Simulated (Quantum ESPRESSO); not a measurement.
# Atoms in Sr₂NiWO₆

Sr₂NiWO₆ (space group I4/m, No. 87), with a = 5.534 Å and c = 7.971 Å. The picture shows the structure after relaxing cell and atoms with PBEsol+U in Quantum ESPRESSO.

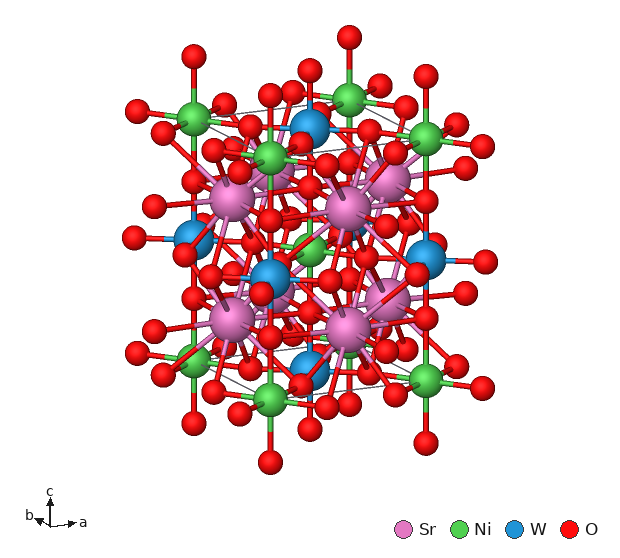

Atoms beyond the cell are drawn where they complete the neighbours of those inside.

**By how many O atoms is Sr surrounded, and in which shape?** Twelve O, at the corners of a distorted cuboctahedron, eight at 2.56–2.77 Å and four at 3.04 Å.

**By how many O atoms is Ni surrounded, and in which shape?** Six O, at the corners of an octahedron, 2.05–2.06 Å away.

**By how many O atoms is W surrounded, and in which shape?** Six O, at the corners of a regular octahedron, 1.92–1.93 Å away.

**And seen from O: to which atoms is it bound?** To one Ni, four Sr and one W.

The run (Quantum ESPRESSO's pw.x, cell relaxation, PBEsol+U, spin-polarised, Sr2NiWO6, 10 atoms, k-mesh 4×4×4, cutoff 612.3 eV) took 20 min on 4 MPI ranks of Arm Neoverse V1, shared host.

[This study's Quantum ESPRESSO runs used version 7.5.]
